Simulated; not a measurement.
**Single-point calculation of PtTe**

The run: single-point calculation of PtTe (R-3m, 4 atoms in the cell). Method and program: DFT PBE, scalar-relativistic, plane waves, PAW; levels and slopes on a dense k mesh at the converged density, no spin polarisation.

The structure derives from an entry of the Crystallography Open Database. Figures and captions count atoms from 1; the log counts them from 0 in places.

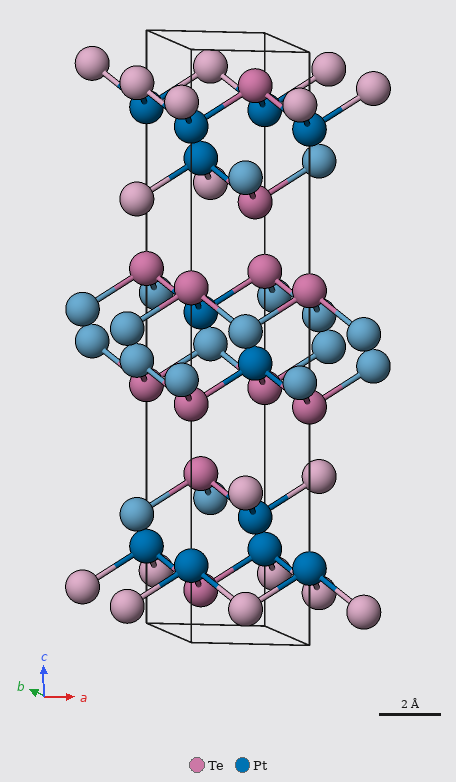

Figure 1. The structure as given in the input (ball-and-stick view of the cell 3 times as large as that of the calculation, set on its symmetry axes, seen slightly off an axis; neighbours outside the cell are drawn fainter).

Summary:

| quantity | value |
| --- | --- |
| outcome | converged |
| space group (tolerance 0.01 Å) | R-3m (166) |
| electrons treated | 68 |
| free energy | −39007.2295 eV |
| Fermi energy | 14.574 eV |
| pressure | 5.00 GPa |
| largest force (length of the vector) | 0.364 eV/Å |
| hardware | 1 thread of Arm Neoverse V1, 24 GiB of memory available, shared host |
| wall time | 2.5 min |
| peak memory | 1.1 GiB |

Notes:

Spin–orbit coupling is left out, which matters for Pt.

Input:
```yaml
crystal:
  lattice:
    - [1.98156613, 1.14405774, 6.66103348]
    - [-1.98156613, 1.14405774, 6.66103348]
    - [0.0, -2.28811547, 6.66103348]
  atoms:
    - { symbol: Te, position: [0.598, 0.598, 0.598] }
    - { symbol: Te, position: [0.402, 0.402, 0.402] }
    - { symbol: Pt, position: [0.87033333, 0.87033333, 0.87033333] }
    - { symbol: Pt, position: [0.12966667, 0.12966667, 0.12966667] }
basis:
  ecutwfc: 420
kpoints:
  mp_grid: { grid: [12, 12, 12] }
hamiltonian:
  xc: pbe
scf:
  occupations: { method: gaussian, width: 0.05 }
output:
  forces: true
  eigenvalues: true
  eigenstates:
    nscf_kmesh: { grid: [18, 18, 18] }
    top_band: c6
    de_dk: true
    localisation: true
  stress: true
checkpoint:
  write: ck
  compress: false
  write_wavefunctions: false
  write_every: 100000
```

Command:
```bash
dft run input.yaml --threads 1 --pin off --max-ram 3072MiB --backend cpu --events-out ev --progress --plain --runs-dir out
```

Output:
```
basis.fft_grid_basis auto: the FFT boxes are laid along the combinations [[1, 0, -1], [0, 1, -1], [0, 0, 1]] of the cell's own vectors, 3.963, 3.963 and 7.043 Å long. The dense box has 27×27×48 points. Along the cell's own vectors, as sized, it would have 48×48×48, 3.16 times as many. Of the 12 symmetry operations that the crystal satisfies within crystal.symmetry.tolerance (time reversal apart; of a slab, those that keep its plane) the dense box along the cell's own vectors carries 12, and the one as laid loses 8 of those. basis.fft_grid_basis: typed keeps the cell's own vectors: state it where this run's energies or levels are differenced outside the engine with another run's, or held beside a run that keeps those vectors.
Engine: dft, aarch64-unknown-linux-gnu
Pseudopotentials: kind: paw
Pseudopotential: Te, paw, valence charge 16, recommended cutoff 420 eV (normal), Te.paw
Pseudopotential: Pt, paw, valence charge 18, recommended cutoff 420 eV (normal), Pt.paw
Functional definition: PBE
  parameter kappa = 0.804
  parameter beta = 0.06672455060314922
  exchange = pbe_x(kappa = kappa, mu = beta*pi^2/3)
  correlation = pbe_c(beta = beta)
Crystal: 4 atoms, lattice volume = 90.604 Å³
Basis set: ecut = 420 eV, 1775 PW (Γ), FFT grids on a1−a3, a2−a3, a3, exchange–correlation on 54×54×96 points (8 copies of the dense FFT grid, shifted against one another)
Bands: 41, of which v1, the nominal top of the filled ones, is band 34 counted from 1 (33 counted from 0)
Symmetry: 12 space group operations
Space group: R-3m (ITA 166), of the structure as read, at distance tolerance 4.5e-5 Å
k-points: 189 of 1728
Non-local potential: Te, projectors of the file, l = 0: 2, l = 1: 2, l = 2: 2, l = 3: 2
Non-local potential: Pt, projectors of the file, l = 0: 3, l = 1: 2, l = 2: 2, l = 3: 1
PAW form: soft (Blöchl's): semilocal exchange-correlation on the pseudo side does not see the compensation charge
PAW one-centre angular grid: Te, 590 points (default); XC on 64 Gauss nodes
PAW one-centre angular grid: Pt, 590 points (default); XC on 64 Gauss nodes
Initial density: superposition of atomic densities (neutral atoms: chi_scale 0, normalization atom), corrected by the library's trained network
Initial wavefunctions: pseudopotential atomic-orbital guess
Functional: x = pbe(κ = 0.804, μ = 0.2195149727645171), c = pbe(β = 0.06672455060314922)
SCF iter   1: F=—  HF=-39007.230185 eV  |F-HF|=—  |Δ(HF+E_count)|=         —  Δρ=4.22e-3  dr2=1.63e-2  ethr=1.77e-3  ⟨swp⟩=6.5  Hψ=31017  notcnv=0  defer=10
preconditioner: auto → LDOS  [metal: Δε(μ)=0.035 eV  Ē_g=8.801 eV  σ=0.050 eV  W_gap=0.38  n_scr=28 (ndim 8)  ℏωp=22.1 eV  f_vac=0.021  D(μ)=1.13/eV (n_scr^D=2)  β→1.0]
SCF iter   2: F=—  HF=-39007.232342 eV  |F-HF|=—  |Δ(HF+E_count)|=   2.16e-3  Δρ=2.65e-3  dr2=1.28e-2  ethr=2.40e-5  ⟨swp⟩=2.2  Hψ=15100  notcnv=0  defer=443
SCF iter   3: F=—  HF=-39007.229562 eV  |F-HF|=—  |Δ(HF+E_count)|=   2.78e-3  Δρ=5.57e-4  dr2=5.45e-4  ethr=1.88e-5  ⟨swp⟩=2.0  Hψ=13039  notcnv=0  defer=443
SCF iter   4: F=—  HF=-39007.229495 eV  |F-HF|=—  |Δ(HF+E_count)|=   6.67e-5  Δρ=1.18e-4  dr2=1.22e-5  ethr=8.02e-7  ⟨swp⟩=2.0  Hψ=11434  notcnv=0  defer=443
SCF iter   5: F=—  HF=-39007.229497 eV  |F-HF|=—  |Δ(HF+E_count)|=   1.29e-6  Δρ=5.06e-5  dr2=3.27e-6  ethr=1.79e-8  ⟨swp⟩=2.0  Hψ=12807  notcnv=0  defer=443
SCF iter   6: F=—  HF=-39007.229496 eV  |F-HF|=—  |Δ(HF+E_count)|=   2.86e-7  Δρ=8.46e-6  dr2=3.56e-8  ethr=4.81e-9  ⟨swp⟩=2.0  Hψ=9941  notcnv=0  defer=443
SCF iter   7: F=—  HF=-39007.229497 eV  |F-HF|=—  |Δ(HF+E_count)|=   5.44e-8  Δρ=2.81e-6  dr2=7.30e-9  ethr=5.23e-11  ⟨swp⟩=3.0  Hψ=15267  notcnv=0  defer=443
SCF iter   8: F=—  HF=-39007.229497 eV  |F-HF|=—  |Δ(HF+E_count)|=  2.84e-10  Δρ=6.49e-7  dr2=2.32e-10  ethr=1.07e-11  ⟨swp⟩=3.0  Hψ=13446  notcnv=0  defer=443
SCF iter   9: F=-39007.229497 eV  HF=-39007.229497 eV  |F-HF|=7.28e-12  |Δ(HF+E_count)|=  2.47e-10  Δρ=1.21e-7  dr2=7.86e-12  ethr=1.00e-12  ⟨swp⟩=10.2  Hψ=45414  notcnv=0
SCF 1 converged in 9 iterations: F = -39007.229497 eV  dr2 = 7.86e-12
  greatest PAW one-centre occupation: 1.000 electrons in one spin orbital (limit 2), on the Pt atom at site 3 (counted from 0), in its partial waves of l = 0
```

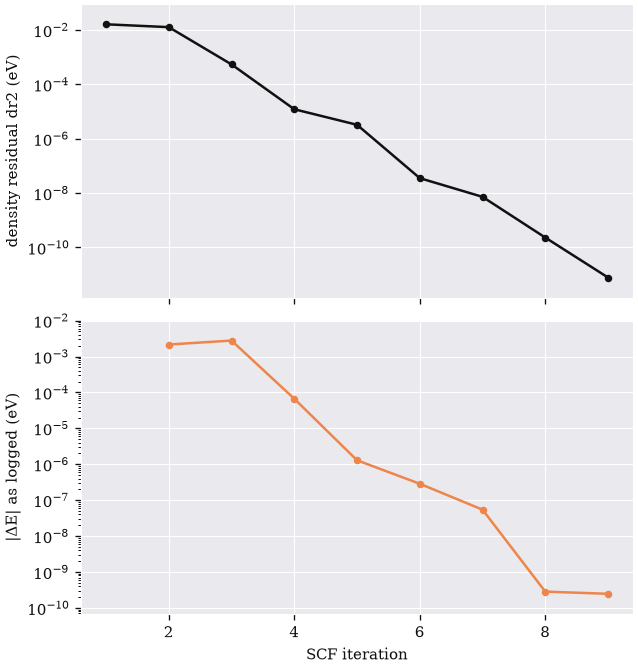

Figure 2. Convergence of the self-consistent field: density residual dr2 and size of the energy change against the SCF iteration. The residual falls at every step.

```
NSCF: frozen V_eff on 580 k-points
SCF converged after 9 iterations
Free energy (F): -39007.229497 eV
Harris-Foulkes:  -39007.229497 eV  (|F-HF|=7.28e-12)
Internal energy: -39007.228088 eV  (E = F + TS)
E sigma→0 (E₀):  -39007.228792 eV
Entropy (-TS):   -0.001408 eV (-0.352 meV/atom)
Fermi energy:    14.573943 eV
--- Per-component energies (eV) ---
  E_band       = -924.693469
  E_kinetic    = 1641.834412
  E_local      = -6983.817141  (includes V_loc(G=0)·N_el)
  E_nonlocal   = -221.475106
  E_hartree    = 3397.702670
  E_xc         = -774.323716
  E_vxc        = -816.944257  (∫ρ·V_xc dr)
  E_paw        = -28234.238519  (= ΣΔE_a)
  E_vpaw       = -1339.696601  (= ΣTr[D̂ρ^β])
  E_aug_tail   = -0.000030  (compensation charges beyond the density's cutoff)
  E_ewald      = -7832.910659
  E_smearing   = -0.001408  (= −TS)
  E_closure    = 0.000000  (closes the sum)
  Σ components = -39007.229497   (vs F -39007.229497, Δ=0.00e0)
--- Forces (eV/Å), atoms counted from 1 ---
  atom   1  Te    -0.00000000     0.00000000     0.36371011
  atom   2  Te     0.00000000    -0.00000000    -0.36371011
  atom   3  Pt    -0.00000000    -0.00000000    -0.13931084
  atom   4  Pt     0.00000000     0.00000000     0.13931084
  max |Σ_I F_I| component: 5.55e-17 eV/Å
--- Stress (GPa, compression-positive) ---
        5.398223      -0.000000       0.000000
       -0.000000       5.398223      -0.000000
        0.000000      -0.000000       4.190982
  P = ⅓ Tr σ = 4.9958 GPa (49.958 kbar)
--- Band table (eV; the first three rows and the last of 189) ---
  k-point 0: bands = ["-83.8271", "-83.8057", "-38.1815", "-38.1815", "-38.0521", "-38.0521", "-38.0065", "-37.9049", "-22.7780", "-22.7780", "-22.7742", "-22.7742", "-22.7520", "-22.7520", "-22.7495", "-22.7495", "-22.7435", "-22.7416", "1.2586", "2.8097", "7.7866", "9.0887", "9.0887", "9.7602", "9.7602", "10.1970", "11.5382", "11.5382", "12.5949", "12.5949", "12.8385", "15.2849", "15.2849", "15.4459", "15.8969", "17.4603", "17.4603", "19.2444", "20.6893", "20.9906", "20.9906"]
  k-point 1: bands = ["-83.8268", "-83.8060", "-38.1826", "-38.1816", "-38.0605", "-38.0511", "-37.9983", "-37.9050", "-22.7780", "-22.7778", "-22.7744", "-22.7740", "-22.7521", "-22.7520", "-22.7496", "-22.7493", "-22.7433", "-22.7414", "1.3308", "2.8344", "7.8626", "9.1026", "9.1309", "9.6584", "9.8523", "10.2304", "11.3222", "11.4249", "12.5883", "12.6135", "12.8908", "14.4571", "15.2422", "15.8018", "16.3684", "16.8797", "17.2603", "19.5777", "20.5343", "20.8808", "21.1891"]
  k-point 2: bands = ["-83.8258", "-83.8070", "-38.1855", "-38.1816", "-38.0768", "-38.0486", "-37.9825", "-37.9057", "-22.7781", "-22.7773", "-22.7746", "-22.7734", "-22.7526", "-22.7521", "-22.7498", "-22.7488", "-22.7429", "-22.7409", "1.5378", "2.9076", "8.0531", "9.1245", "9.1558", "9.4969", "10.1106", "10.2708", "11.0578", "11.1667", "12.5290", "12.5899", "12.8860", "13.6037", "15.1344", "15.2925", "16.0852", "16.7813", "17.2589", "19.7631", "20.3249", "20.8716", "21.6720"]
  k-point 188: bands = ["-83.8271", "-83.8057", "-38.1815", "-38.1815", "-38.0521", "-38.0521", "-38.0065", "-37.9049", "-22.7780", "-22.7780", "-22.7742", "-22.7742", "-22.7525", "-22.7525", "-22.7490", "-22.7490", "-22.7442", "-22.7409", "1.8354", "1.9498", "9.1149", "9.1160", "9.1160", "9.6990", "9.6990", "9.7566", "11.5529", "11.5529", "12.6115", "12.6115", "12.8894", "12.9771", "15.8518", "15.8518", "16.5556", "16.5556", "18.1267", "19.1976", "19.4088", "21.4163", "21.4163"]
--- Fermi surface from the table of eigenstates, both spin states counted (twice the sheets' area in a run without spin) ---
  How far the three rows differ hints at the mesh's error and does not bound it.
  reading                E - E_F (eV)   area (Å⁻²)  resistivity times mean free path along x, y, z (Ω·m²), under one mean free path over the surface
  by tetrahedra                0.0096       27.074  9.8712e-16  9.8712e-16  1.5856e-15
  by the states' slopes        0.0209       27.111  9.8028e-16  9.8028e-16  1.6125e-15
  on every second point       -0.0070       26.675  1.0156e-15  1.0156e-15  1.5424e-15
```

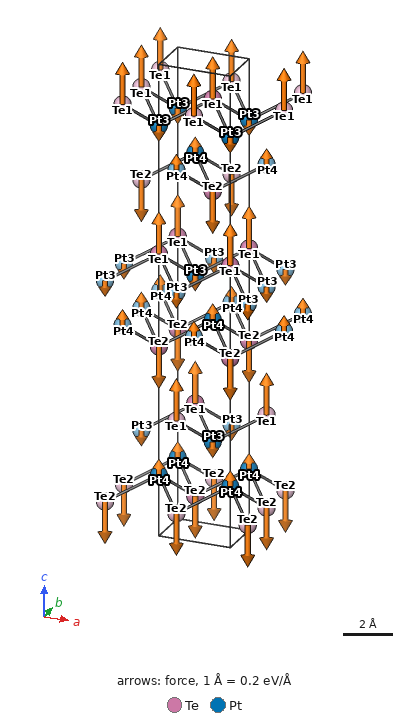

Figure 3. Forces on the atoms as orange arrows (ball-and-stick view of the cell 3 times as large as that of the calculation, set on its symmetry axes, seen slightly off an axis; neighbours outside the cell are drawn fainter; atoms are numbered from 1 in the order of the input). The largest act on Te1, Te2 (0.36 eV/Å); Pt3, Pt4 (0.14 eV/Å). The geometry is not a stationary point of this energy.
